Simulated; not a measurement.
# P on the Si site in Si₃N₄: how the atoms around it move

P on the Si site in Si₃N₄, a crystal with space group P6₃/m: charge state −1, in a supercell of 126 atoms. The atoms were relaxed with PBEsol.

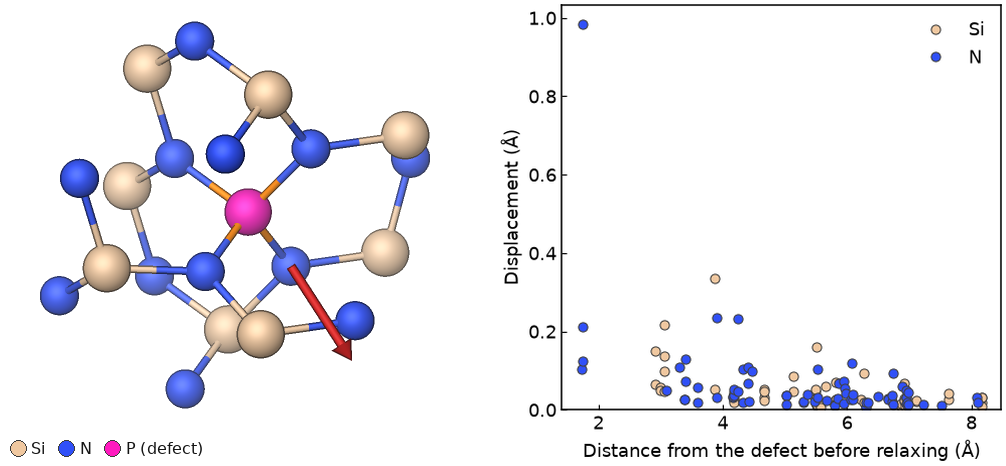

Left: the surroundings of the defect before relaxing, with arrows 2 times as long as the displacements. Right: how far each other atom moves.

The nearest neighbours of the P atom are four N. Some of them move toward it and others away: N from 1.73–1.74 Å to 1.71–2.57 Å. P itself leaves the site's centre by 0.16 Å. The largest displacement of another atom is 0.98 Å; beyond 4.4 Å, half the shortest distance between a defect and its periodic image, no atom moves by more than 0.17 Å.

Run time: 4.4 min on 8 threads of Arm Neoverse V2, shared host (relaxation of atoms, PBEsol, Si53PN72, 126 atoms, charge -1, k-mesh 1×1×1, cutoff 420 eV).
